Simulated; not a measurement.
# Neighbours in La₄Pb₃, shell by shell

La₄Pb₃ (space group I4̄3d, No. 220), a = 9.766 Å. The picture shows the structure after relaxing cell and atoms with PBEsol.

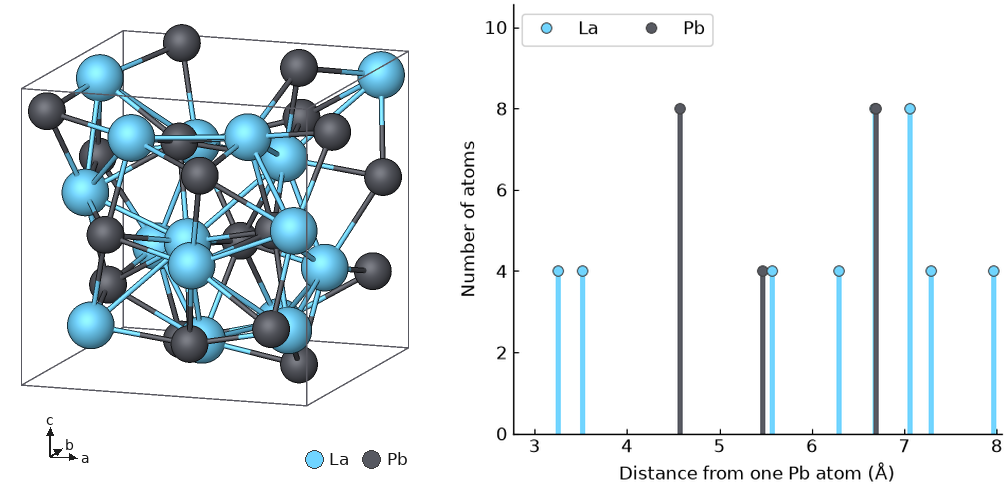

Counting outward from one Pb, the atoms come in shells: 4 La at 3.25 Å, 4 La at 3.52 Å, 8 Pb at 4.57 Å and 4 Pb at 5.46 Å. A pair distribution function has its peaks at these distances, each broadened by the atoms' motion. The nearest other Pb atoms lie 4.57 Å away, 1.40 times as far as the first shell.

| distance (Å) | element | atoms |
| --- | --- | --- |
| 3.253 | La | 4 |
| 3.515 | La | 4 |
| 4.568 | Pb | 8 |
| 5.459 | Pb | 4 |
| 5.572 | La | 4 |
| 6.292 | La | 4 |
| 6.682 | La | 8 |
| 6.686 | Pb | 8 |
| 7.058 | La | 8 |
| 7.287 | La | 4 |
| 7.964 | La | 4 |

Whether La₄Pb₃ takes this structure at room conditions isn't tested here.

Run time: 100 s on 4 threads of Arm Neoverse V2, shared host (cell relaxation, PBEsol, La4Pb3, 14 atoms, k-mesh 6×6×6, cutoff 420 eV).
